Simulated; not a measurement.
# How the lattice of CuCl takes up heat

Nantokite (CuCl) in the cubic space group F4̄3m, a = 5.424 Å. The phonons behind the curve were computed with PBE by density-functional perturbation theory on 4 × 4 × 4 wavevectors (a plane-wave cutoff of 420 eV and 12 × 12 × 12 k-points), at the computed lattice constants.

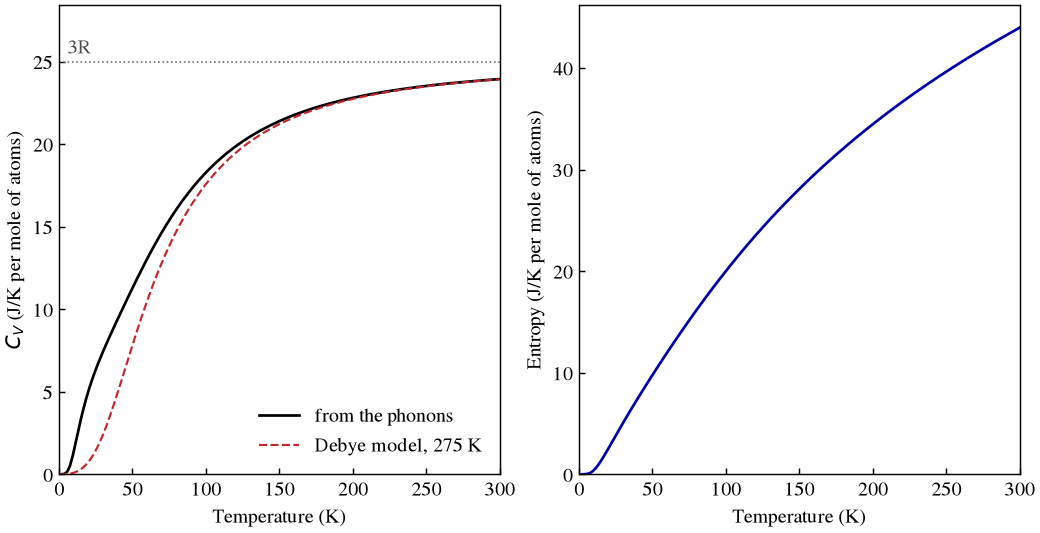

At 300 K the heat capacity is 23.9 J/K per mole of atoms, 96 % of the classical 3R = 24.9. It passes half of the classical value at 57 K. The highest phonon frequency is 240 cm⁻¹, which corresponds to 345 K: far below that temperature the stiffest modes are hardly excited. The dashed line is a Debye model with 275 K, taken from the second moment of the spectrum. It departs most near 30 K, where it is 5.0 J/K lower than the sum over the computed modes. The vibrational entropy at 300 K is 43.9 J/K per mole of atoms. The calculation is harmonic and at constant volume, so a measured heat capacity at constant pressure lies somewhat higher at high temperature.

Run time: 4.3 min on 4 threads of Arm Neoverse V1, shared host (DFPT phonons, PBE, CuCl, 2 atoms, k-mesh 12×12×12, cutoff 420 eV, q-mesh 4×4×4).
